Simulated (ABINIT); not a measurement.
System: Bi, space group Im-3m (No. 229).

Starting cell:
```
Bi
1.0
    -1.98143    1.98143    1.98143
     1.98143   -1.98143    1.98143
     1.98143    1.98143   -1.98143
Bi
1
Direct
  0.00000 0.00000 0.00000
```

Method: plane-wave DFT, no spin polarisation; energies at scaled volumes of the given cell, shape and fractions fixed, counted from the fit's minimum, third-order Birch-Murnaghan fit (ABINIT 10.8.3). Level: RPBE with D4.

```csv
setting,value
k mesh,9×9×9
occupations,Fermi–Dirac
smearing width,0.05 eV
potentials,JTH PAW PBE v2.0
wave cutoff,408.2 eV
program settings,ecut fine grid 816.342 eV
```

Predict the energy against volume. The volume takes the values 29.25, 29.87, 30.49, 31.12, 31.74, 32.36, 32.98 Å³/atom.

A third-order Birch–Murnaghan fit gives V0 = 29.91 Å³/atom, B0 = 61 GPa and B′ = 4.8. The energy is 2.90 meV/atom at volume 29.25 Å³/atom and 49.65 meV/atom at 32.98 Å³/atom; the lowest computed point is at volume 29.87 Å³/atom (0.23 meV/atom).

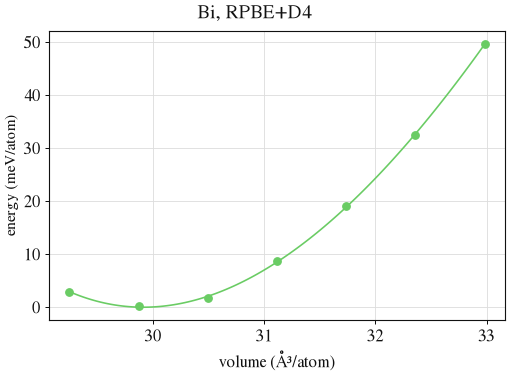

Limits of the calculation: pressures at fixed basis lie under the slope of the energies; spin-orbit coupling left out, heavy elements; the cutoff is too low for a sound stress, which is left out.

The RPBE+D4 equation of state behind this took 60 s (wall time) on one thread of Arm Neoverse V1. The host was shared with other jobs.
